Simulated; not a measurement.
# Run report: C$_{3}$H$_{4}$NO (charge −1), geometry relaxation

- system: C$_{3}$H$_{4}$NO, charge −1
- method: RKS PBE-D4/def2-SVPD

Figures and captions count atoms from 1; the log counts them from 0 in places.

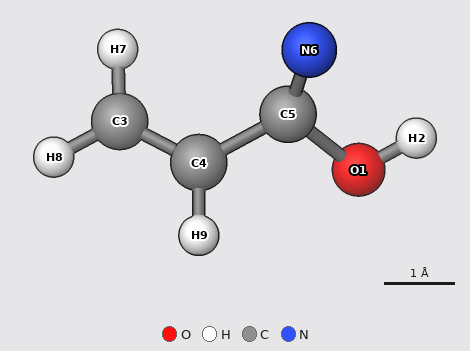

The structure as given in the input (ball-and-stick view, seen on its broad side; atoms are numbered from 1 in the order of the input).

## Results in brief

```csv
quantity,value
outcome,converged
total energy,−6699.8950 eV
mean-field energy,−6699.7133 eV
dispersion energy,−0.1817 eV
SCF solution under orbital rotations,stable
largest force (length of the vector) at the end,0.011 eV/Å
hardware,"4 threads of Arm Neoverse V1, 23 GiB of memory available, shared host"
wall time,20 s (CPU time 69 s)
peak memory,0.16 GiB
```

## Input
```yaml
crystal:
  periodic: [false, false, false]
  atoms:
    - {symbol: O, position_ang: [-0.905100, -0.176700, -1.805200]}
    - {symbol: H, position_ang: [-1.411200, -0.913200, -2.166700]}
    - {symbol: C, position_ang: [1.177200, 0.428500, 1.000600]}
    - {symbol: C, position_ang: [0.068800, 0.553000, 0.278000]}
    - {symbol: C, position_ang: [-0.679500, -0.575700, -0.319300]}
    - {symbol: N, position_ang: [-1.131300, -1.575300, 0.173300]}
    - {symbol: H, position_ang: [1.678800, -0.522800, 1.094300]}
    - {symbol: H, position_ang: [1.618100, 1.257100, 1.546600]}
    - {symbol: H, position_ang: [-0.415800, 1.525100, 0.198400]}
basis:
  gaussian: {orbitals: def2-SVPD}
total_charge: -1
hamiltonian: {xc: pbe, dispersion: d4}
relax: {f_tol: 0.03, max_steps: 250}
```

Launched with:
```bash
dft run in.yaml --threads 4 --pin off --events-out ev --progress --plain --max-ram 9574MiB
```

## Log
```
Functional definition: PBE
  name "PBE"
  cite "Perdew, Burke & Ernzerhof, Phys. Rev. Lett. 77, 3865 (1996) doi:10.1103/PhysRevLett.77.3865"
  parent pbe
  parameter kappa = 0.804
  parameter beta = 0.06672455060314922
  exchange = pbe_x(kappa = kappa, mu = beta*pi^2/3)
  correlation = pbe_c(beta = beta)
1123 factors; their error is unknown
mean field evaluation 1: about -6692.1363 eV, gradient 5.7e1 eV
mean field evaluation 2: about -6636.9920 eV, gradient 1.3e2 eV
mean field evaluation 4: about -6699.1956 eV, gradient 1.4e1 eV
mean field evaluation 8: about -6699.5772 eV, gradient 3.2e-1 eV
mean field evaluation 16: about -6699.5077 eV, gradient 6.7e-4 eV
mean field -6699.50770660 eV, -246.2023671280 hartree, gradient 2.5e-5 eV, S^2 0.000000; 0 other end points of the search recorded, 0 dependent functions left out
the calculation of the forces begins
reference -6699.50775209 eV, -246.2023687997 hartree; 19, 19 occupied and 116, 116 virtual orbitals, 1123 factors
relax step   1: F+E_penalty+E_count = -6699.68992532 eV  Δ(F+E_penalty+E_count) = +0.000e0 eV  max|allowed force component| = 2.310e0 eV/Å  Δτ_max = 0.0000 Å  (32 SCF iters, accepted)
these checks for a lower state are left out or cut short: starts, cluster_reference, orbital_swaps, neighbouring_geometries, increment
1123 factors; their error is unknown
mean field -6699.61451135 eV, -246.2062921304 hartree, gradient 3.0e-5 eV, S^2 0.000000; 0 other end points of the search recorded, 0 dependent functions left out
[... from here on the field's lines of each further geometry are left out, up to the last ...]
relax step   2: F+E_penalty+E_count = -6699.79562010 eV  Δ(F+E_penalty+E_count) = -1.057e-1 eV  max|allowed force component| = 3.234e-1 eV/Å  Δτ_max = 0.0761 Å  (34 SCF iters, accepted)
relax step   3: F+E_penalty+E_count = -6699.80888307 eV  Δ(F+E_penalty+E_count) = -1.326e-2 eV  max|allowed force component| = 1.748e-1 eV/Å  Δτ_max = 0.0524 Å  (34 SCF iters, accepted)
relax step   4: F+E_penalty+E_count = -6699.81875733 eV  Δ(F+E_penalty+E_count) = -9.874e-3 eV  max|allowed force component| = 3.637e-1 eV/Å  Δτ_max = 0.0886 Å  (33 SCF iters, accepted)
relax step   5: F+E_penalty+E_count = -6699.83179009 eV  Δ(F+E_penalty+E_count) = -1.303e-2 eV  max|allowed force component| = 3.688e-1 eV/Å  Δτ_max = 0.0818 Å  (32 SCF iters, accepted)
relax step   6: F+E_penalty+E_count = -6699.85397849 eV  Δ(F+E_penalty+E_count) = -2.219e-2 eV  max|allowed force component| = 2.520e-1 eV/Å  Δτ_max = 0.1313 Å  (39 SCF iters, accepted)
relax step   7: F+E_penalty+E_count = -6699.86441173 eV  Δ(F+E_penalty+E_count) = -1.043e-2 eV  max|allowed force component| = 1.076e0 eV/Å  Δτ_max = 0.1915 Å  (39 SCF iters, accepted)
relax step   8: F+E_penalty+E_count = -6699.87554194 eV  Δ(F+E_penalty+E_count) = -1.113e-2 eV  max|allowed force component| = 7.054e-1 eV/Å  Δτ_max = 0.0851 Å  (32 SCF iters, accepted)
relax step   9: F+E_penalty+E_count = -6699.89133652 eV  Δ(F+E_penalty+E_count) = -1.579e-2 eV  max|allowed force component| = 2.498e-1 eV/Å  Δτ_max = 0.1163 Å  (39 SCF iters, accepted)
relax step  10: F+E_penalty+E_count = -6699.89378041 eV  Δ(F+E_penalty+E_count) = -2.444e-3 eV  max|allowed force component| = 8.683e-2 eV/Å  Δτ_max = 0.0304 Å  (34 SCF iters, accepted)
relax step  11: F+E_penalty+E_count = -6699.89378500 eV  Δ(F+E_penalty+E_count) = -4.592e-6 eV  max|allowed force component| = 8.692e-2 eV/Å  Δτ_max = 0.0003 Å  (21 SCF iters, accepted)
relax step  12: F+E_penalty+E_count = -6699.89387073 eV  Δ(F+E_penalty+E_count) = -8.573e-5 eV  max|allowed force component| = 1.358e-1 eV/Å  Δτ_max = 0.0351 Å  (34 SCF iters, accepted)
relax step  13: F+E_penalty+E_count = -6699.89466736 eV  Δ(F+E_penalty+E_count) = -7.966e-4 eV  max|allowed force component| = 7.612e-2 eV/Å  Δτ_max = 0.0138 Å  (35 SCF iters, accepted)
relax step  14: F+E_penalty+E_count = -6699.89490980 eV  Δ(F+E_penalty+E_count) = -2.424e-4 eV  max|allowed force component| = 4.405e-2 eV/Å  Δτ_max = 0.0056 Å  (36 SCF iters, accepted)
the calculation of the forces begins
reference -6699.71328401 eV, -246.2099219587 hartree; 19, 19 occupied and 116, 116 virtual orbitals, 1123 factors
relax step  15: F+E_penalty+E_count = -6699.89494550 eV  Δ(F+E_penalty+E_count) = -3.570e-5 eV  max|allowed force component| = 7.539e-3 eV/Å  Δτ_max = 0.0060 Å  (36 SCF iters, accepted)
1123 factors; their error is unknown
mean field evaluation 128: about -6699.7896 eV, gradient 1.1e0 eV
```

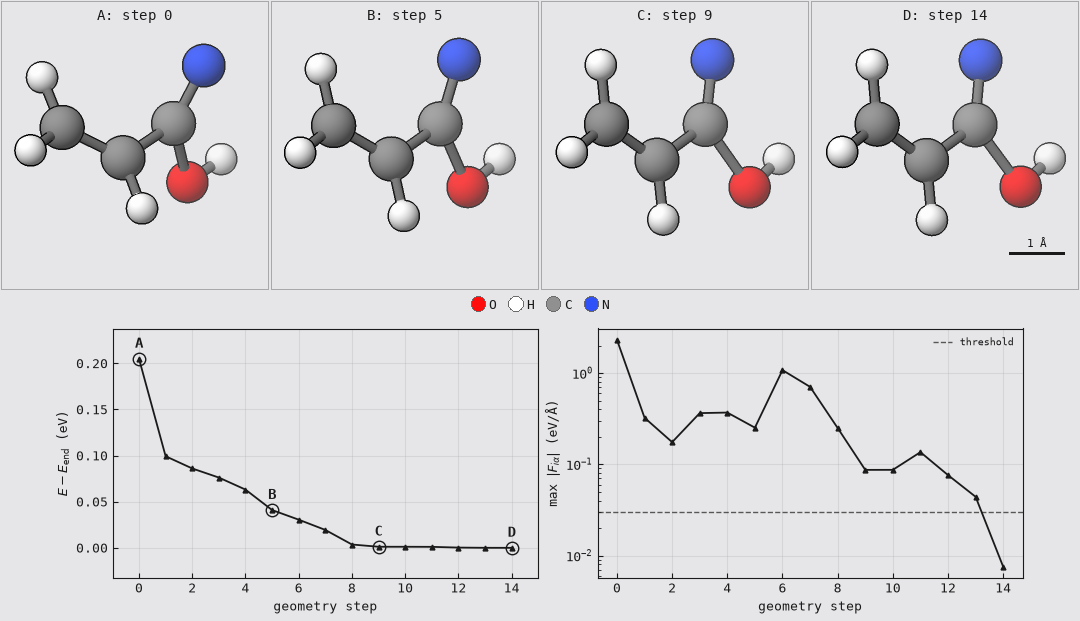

Frames of the relaxation (ball-and-stick view, seen at a tilt) above the curves, on which the letters mark them (the first geometry is step 0 here and step 1 in the log).

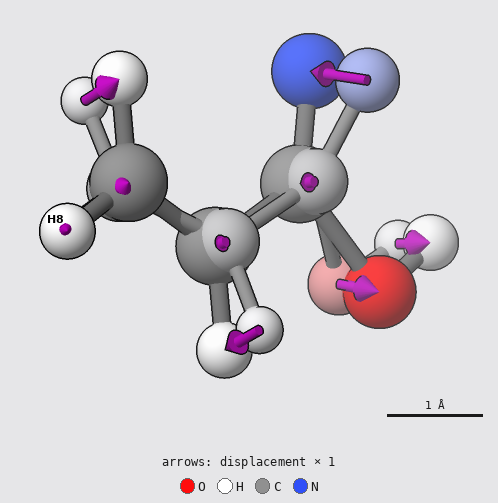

Start (faint) and end (solid) with the displacements as pink arrows, at true length (ball-and-stick view, seen at a tilt). The two geometries are laid on each other by the best rigid fit. The largest move after the best rigid fit is that of N6, 0.82 Å. By element the largest moves are N 0.82 Å, H 0.62 Å, O 0.55 Å, C 0.24 Å. Among the contacts that change: C5–N6 1.202 → 1.239 Å, O1–C5 1.555 → 1.531 Å, C3–H7 1.080 → 1.103 Å, C3–C4 1.329 → 1.350 Å. Among the angles that change: H2–O1–C5 103.8° → 98.6°, H7–C3–H8 116.1° → 119.4°, C4–C3–H7 121.1° → 118.8°. After 14 geometry steps the energy has fallen by 0.205 eV. Largest force component: 2.3 eV/Å at the start, 0.0075 eV/Å at the end. (Atoms are counted from 1 in the order of the input.)

```
mean field -6699.71323817 eV, -246.2099202740 hartree, gradient 2.3e-5 eV, S^2 0.000000; 1 other end points of the search recorded, 0 dependent functions left out
the calculation of the forces begins
reference -6699.71328401 eV, -246.2099219587 hartree; 19, 19 occupied and 116, 116 virtual orbitals, 1123 factors
Total energy: -6699.89499134 eV, -246.2165995798 hartree
Atom 0 at    -1.376455    -0.005894    -1.577254 Å, force    -0.003474     0.004020    -0.004507 eV/Å
Atom 1 at    -1.787550    -0.827543    -1.910682 Å, force     0.004593    -0.000572     0.005542 eV/Å
Atom 2 at     1.075809     0.433113     1.159667 Å, force    -0.006263     0.001456    -0.007052 eV/Å
Atom 3 at     0.200330     0.549309     0.138032 Å, force     0.004307    -0.003591     0.005137 eV/Å
Atom 4 at    -0.505650    -0.615772    -0.475581 Å, force    -0.006924    -0.002825    -0.007539 eV/Å
Atom 5 at    -0.460004    -1.826673    -0.219267 Å, force     0.001620    -0.002605     0.002008 eV/Å
Atom 6 at     1.285979    -0.569659     1.567702 Å, force     0.003544    -0.001597     0.004563 eV/Å
Atom 7 at     1.581606     1.310221     1.592422 Å, force     0.001621     0.001234     0.001486 eV/Å
Atom 8 at    -0.014067     1.552898    -0.275039 Å, force     0.000976     0.004479     0.000361 eV/Å
Dipole moment:     0.270485     0.738426     0.185673 e Å
```

## Trajectory as extended XYZ (Å, eV, eV/Å), 15 frames, from step=1 to step=15
```
9
Properties=species:S:1:pos:R:3:forces:R:3 step=1 energy=-6699.68992
O    -0.9051   -0.1767   -1.8052    0.5397   0.9265   0.0113
H    -1.4112   -0.9132   -2.1667   -0.3434  -0.5786   0.0457
C     1.1772    0.4285    1.0006    0.6965   0.2283   0.4111
C     0.0688    0.5530    0.2780   -0.7506  -0.2237  -0.3807
C    -0.6795   -0.5757   -0.3193    0.4744   1.5908  -1.5466
N    -1.1313   -1.5753    0.1733   -0.9061  -2.3103   1.2595
H     1.6788   -0.5228    1.0943    0.2723  -0.7438   0.0700
H     1.6181    1.2571    1.5466    0.1947   0.5085   0.2167
H    -0.4158    1.5251    0.1984   -0.1774   0.6024  -0.0870
9
Properties=species:S:1:pos:R:3:forces:R:3 step=2 energy=-6699.79562
O    -0.9048   -0.1396   -1.8006    0.1576   0.2691   0.1478
H    -1.4270   -0.8811   -2.1539   -0.1025  -0.2202   0.0728
C     1.1846    0.4335    1.0093    0.1366   0.0473   0.2418
C     0.0443    0.5396    0.3007   -0.0588  -0.0576  -0.2574
C    -0.6854   -0.5960   -0.3291   -0.0959   0.2081  -0.2737
N    -1.1143   -1.6450    0.1480   -0.0577  -0.3234   0.1051
H     1.6585   -0.5448    1.1634    0.0403  -0.1344  -0.0392
H     1.6572    1.2982    1.4986   -0.0311   0.0827   0.0196
H    -0.4131    1.5351    0.1635    0.0114   0.1283  -0.0168
9
Properties=species:S:1:pos:R:3:forces:R:3 step=3 energy=-6699.80888
O    -0.9296   -0.1268   -1.8003   -0.0691  -0.0737   0.1411
H    -1.4554   -0.8859   -2.1250    0.0188  -0.0057   0.0435
C     1.1769    0.4307    1.0323    0.0109   0.0098  -0.0542
C     0.0592    0.5424    0.2771    0.0573  -0.0114   0.1059
C    -0.6828   -0.5952   -0.3417   -0.0126  -0.0643  -0.1202
N    -1.0844   -1.6633    0.1356    0.0799   0.1748  -0.1319
H     1.6626   -0.5516    1.1661   -0.0912   0.0459   0.0564
H     1.6357    1.3012    1.5324   -0.0389  -0.0375  -0.0576
H    -0.3821    1.5486    0.1235    0.0449  -0.0380   0.0170
9
Properties=species:S:1:pos:R:3:forces:R:3 step=4 energy=-6699.81876
O    -0.9841   -0.1001   -1.7938   -0.1347  -0.2800   0.1314
H    -1.5015   -0.8782   -2.0973    0.0917   0.1411   0.0238
C     1.1800    0.4327    1.0413   -0.1576  -0.1280  -0.0315
C     0.0774    0.5402    0.2576    0.1887   0.0161   0.1627
C    -0.6564   -0.6020   -0.3671   -0.1307  -0.1297   0.1079
N    -1.0197   -1.6932    0.0993    0.1814   0.3637  -0.2446
H     1.6226   -0.5643    1.2441   -0.0916   0.2230  -0.0569
H     1.6342    1.3136    1.5298   -0.0468  -0.0904  -0.0536
H    -0.3525    1.5513    0.0862    0.0996  -0.1159  -0.0394
9
Properties=species:S:1:pos:R:3:forces:R:3 step=5 energy=-6699.83179
O    -1.0425   -0.0783   -1.7764   -0.1308  -0.3188   0.1014
H    -1.5348   -0.8770   -2.0722    0.0993   0.2033   0.0095
C     1.1689    0.4304    1.0613   -0.1605  -0.1901  -0.0560
C     0.0888    0.5409    0.2474    0.2113   0.0609   0.0571
C    -0.6396   -0.6010   -0.3843   -0.1264  -0.1730   0.2034
N    -0.9505   -1.7177    0.0633    0.1722   0.3688  -0.2345
H     1.5905   -0.5712    1.2921   -0.1173   0.2603  -0.0550
H     1.6270    1.3157    1.5349   -0.0242  -0.0724  -0.0262
H    -0.3078    1.5582    0.0339    0.0763  -0.1390   0.0004
9
Properties=species:S:1:pos:R:3:forces:R:3 step=6 energy=-6699.85398
O    -1.1155   -0.0593   -1.7371   -0.1385  -0.2520  -0.0039
H    -1.5819   -0.8673   -2.0453    0.0850   0.1646   0.0281
C     1.1471    0.4280    1.0800   -0.0975  -0.0392  -0.0226
C     0.1078    0.5525    0.2226    0.1256   0.1431   0.0235
C    -0.6081   -0.6018   -0.3967   -0.1171  -0.0947   0.1285
N    -0.8275   -1.7472    0.0280    0.0933   0.2122  -0.1721
H     1.5076   -0.5846    1.3374   -0.0080   0.1096   0.0275
H     1.6221    1.3064    1.5488   -0.0123  -0.0706  -0.0205
H    -0.2516    1.5734   -0.0376    0.0694  -0.1730   0.0115
9
Properties=species:S:1:pos:R:3:forces:R:3 step=7 energy=-6699.86441
O    -1.2409   -0.0312   -1.6923   -0.0245  -0.2667   0.2097
H    -1.6452   -0.8627   -2.0208    0.0580   0.1424   0.0635
C     1.1233    0.4258    1.1106   -0.1248  -0.0762  -0.0508
C     0.1398    0.5648    0.1907   -0.0460   0.0787   0.0465
C    -0.5846   -0.5948   -0.4110    0.0901  -0.9336   0.1879
N    -0.6540   -1.7895   -0.0412   -0.0475   1.0759  -0.4343
H     1.4037   -0.5957    1.4342   -0.0125   0.1646  -0.0357
H     1.6258    1.2979    1.5587   -0.0011  -0.0253   0.0009
H    -0.1678    1.5853   -0.1288    0.1084  -0.1598   0.0123
9
Properties=species:S:1:pos:R:3:forces:R:3 step=8 energy=-6699.87554
O    -1.2794   -0.0205   -1.6462    0.0056  -0.1885  -0.0599
H    -1.6959   -0.8439   -1.9757    0.0102   0.0808   0.0211
C     1.1030    0.4282    1.1342   -0.1689   0.0190  -0.1699
C     0.1535    0.5574    0.1753    0.3121   0.0566  -0.0075
C    -0.5383   -0.6085   -0.4519   -0.2706  -0.5533   0.4521
N    -0.6085   -1.8038   -0.0930    0.1239   0.7054  -0.3726
H     1.3803   -0.5866    1.4725   -0.0398   0.0814   0.0116
H     1.6002    1.3050    1.5790   -0.0138  -0.0197   0.0109
H    -0.1148    1.5728   -0.1942    0.0412  -0.1818   0.1143
9
Properties=species:S:1:pos:R:3:forces:R:3 step=9 energy=-6699.89134
O    -1.3409   -0.0028   -1.6152    0.0441  -0.0917   0.0864
H    -1.7515   -0.8247   -1.9453   -0.0330  -0.0186  -0.0302
C     1.0878    0.4315    1.1485    0.0029  -0.0008   0.0100
C     0.1841    0.5441    0.1514    0.0691   0.0867   0.0547
C    -0.5226   -0.6196   -0.4534   -0.0183   0.2498  -0.0801
N    -0.5158   -1.8185   -0.1618   -0.0458  -0.2319  -0.0217
H     1.3222   -0.5733    1.5383    0.0127   0.0160   0.0265
H     1.5878    1.3143    1.5801   -0.0126  -0.0452  -0.0131
H    -0.0513    1.5490   -0.2427   -0.0191   0.0358  -0.0325
9
Properties=species:S:1:pos:R:3:forces:R:3 step=10 energy=-6699.89378
O    -1.3538   -0.0047   -1.6014    0.0356  -0.0390   0.0440
H    -1.7672   -0.8257   -1.9316   -0.0147  -0.0124  -0.0111
C     1.0869    0.4319    1.1522   -0.0868  -0.0008  -0.0295
C     0.1923    0.5460    0.1451    0.0751   0.0491   0.0447
C    -0.5141   -0.6187   -0.4648   -0.0524   0.0860  -0.0147
N    -0.4983   -1.8238   -0.1861    0.0014  -0.0527  -0.0203
H     1.3055   -0.5700    1.5590    0.0193   0.0115  -0.0139
H     1.5867    1.3131    1.5843    0.0035  -0.0083   0.0006
H    -0.0379    1.5518   -0.2567    0.0190  -0.0334   0.0002
9
Properties=species:S:1:pos:R:3:forces:R:3 step=11 energy=-6699.89379
O    -1.3540   -0.0047   -1.6013    0.0361  -0.0383   0.0445
H    -1.7672   -0.8258   -1.9314   -0.0152  -0.0127  -0.0116
C     1.0869    0.4319    1.1522   -0.0869  -0.0012  -0.0296
C     0.1922    0.5461    0.1452    0.0750   0.0495   0.0446
C    -0.5140   -0.6186   -0.4649   -0.0527   0.0847  -0.0148
N    -0.4981   -1.8237   -0.1863    0.0016  -0.0526  -0.0201
H     1.3055   -0.5700    1.5588    0.0195   0.0117  -0.0137
H     1.5866    1.3130    1.5843    0.0036  -0.0083   0.0006
H    -0.0381    1.5519   -0.2566    0.0190  -0.0328   0.0002
9
Properties=species:S:1:pos:R:3:forces:R:3 step=12 energy=-6699.89387
O    -1.3697   -0.0063   -1.5856    0.0149   0.0220   0.0245
H    -1.7826   -0.8280   -1.9157    0.0026  -0.0090   0.0016
C     1.0735    0.4339    1.1651   -0.0029  -0.0182  -0.1153
C     0.1977    0.5491    0.1417    0.0127  -0.0065   0.0264
C    -0.5103   -0.6158   -0.4716   -0.0079  -0.1125  -0.0252
N    -0.4761   -1.8283   -0.2132    0.0192   0.1358   0.0028
H     1.3023   -0.5695    1.5629   -0.0482   0.0180   0.0209
H     1.5808    1.3118    1.5927    0.0085   0.0199   0.0154
H    -0.0156    1.5531   -0.2764    0.0011  -0.0495   0.0490
9
Properties=species:S:1:pos:R:3:forces:R:3 step=13 energy=-6699.89467
O    -1.3734   -0.0052   -1.5800    0.0173   0.0761   0.0075
H    -1.7871   -0.8228   -1.9163   -0.0127  -0.0553  -0.0044
C     1.0776    0.4327    1.1606   -0.0057   0.0060  -0.0083
C     0.2000    0.5445    0.1400    0.0018   0.0188  -0.0020
C    -0.5083   -0.6165   -0.4756    0.0007  -0.0465   0.0084
N    -0.4674   -1.8274   -0.2179   -0.0001  -0.0191   0.0017
H     1.2950   -0.5661    1.5741   -0.0076  -0.0087  -0.0051
H     1.5802    1.3140    1.5888    0.0009  -0.0019   0.0011
H    -0.0164    1.5468   -0.2738    0.0054   0.0306   0.0011
9
Properties=species:S:1:pos:R:3:forces:R:3 step=14 energy=-6699.89491
O    -1.3754   -0.0047   -1.5785    0.0090   0.0251   0.0080
H    -1.7869   -0.8257   -1.9116   -0.0079  -0.0223  -0.0059
C     1.0763    0.4328    1.1602   -0.0019   0.0010  -0.0055
C     0.2001    0.5470    0.1389    0.0023   0.0085   0.0017
C    -0.5067   -0.6163   -0.4757   -0.0063  -0.0440  -0.0022
N    -0.4636   -1.8279   -0.2203    0.0025   0.0283  -0.0015
H     1.2907   -0.5680    1.5711   -0.0048  -0.0007  -0.0030
H     1.5805    1.3121    1.5904    0.0032   0.0018   0.0039
H    -0.0151    1.5506   -0.2744    0.0039   0.0024   0.0044
9
Properties=species:S:1:pos:R:3:forces:R:3 step=15 energy=-6699.89495
O    -1.3765   -0.0059   -1.5773   -0.0035   0.0040  -0.0045
H    -1.7875   -0.8275   -1.9107    0.0046  -0.0006   0.0055
C     1.0758    0.4331    1.1597   -0.0063   0.0015  -0.0071
C     0.2003    0.5493    0.1380    0.0043  -0.0036   0.0051
C    -0.5057   -0.6158   -0.4756   -0.0069  -0.0028  -0.0075
N    -0.4600   -1.8267   -0.2193    0.0016  -0.0026   0.0020
H     1.2860   -0.5697    1.5677    0.0035  -0.0016   0.0046
H     1.5816    1.3102    1.5924    0.0016   0.0012   0.0015
H    -0.0141    1.5529   -0.2750    0.0010   0.0045   0.0004
```
